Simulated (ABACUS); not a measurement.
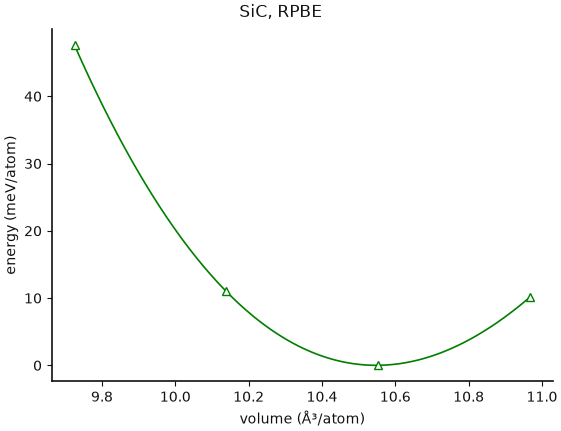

The picture above shows the energy against volume for SiC, space group F-43m (No. 216).

Starting cell:
```yaml
crystal:
  lattice:
    - [0.00000, 2.17900, 2.17900]
    - [2.17900, 0.00000, 2.17900]
    - [2.17900, 2.17900, 0.00000]
  atoms:
    - { symbol: Si, position: [0.00000, 0.00000, 0.00000] }
    - { symbol: C, position: [0.75000, 0.75000, 0.75000] }
```

Calculation (ABACUS 3.10.1): DFT in plane waves or numerical atomic orbitals with pseudopotentials, no spin polarisation; energies at scaled volumes of the given cell, shape and fractions fixed, counted from the fit's minimum, third-order Birch-Murnaghan fit. Level: RPBE.

- k mesh: 8×8×8
- occupations: Fermi–Dirac
- smearing width: 0.05 eV
- potentials: PseudoDojo NC SR 0.4.1 PBE standard
- wave cutoff: 1116 eV
- density cutoff: 4463 eV
- program settings: basis pw

From this curve and the settings, what does the calculation give for the pressure at the same points?

The pressure falls from 19.72 GPa at volume 9.73 Å³/atom to −7.57 GPa at 10.97 Å³/atom, and changes sign near 10.55 Å³/atom.

```tsv
volume (Å³/atom)	pressure (GPa)
9.73	19.72
10.14	8.82
10.55	-0.17
10.97	-7.57
```

Cost: 5 timed runs behind this (RPBE equation of state; inputs of 2 atoms) took 3.8 to 15 s of wall time each (median 3.9 s), on 4 MPI ranks of AMD EPYC 7R43 (Zen 3). Launch command: `OMP_NUM_THREADS=1 mpirun -np 4 abacus > log`. The hosts were shared with other jobs, which can slow a run.
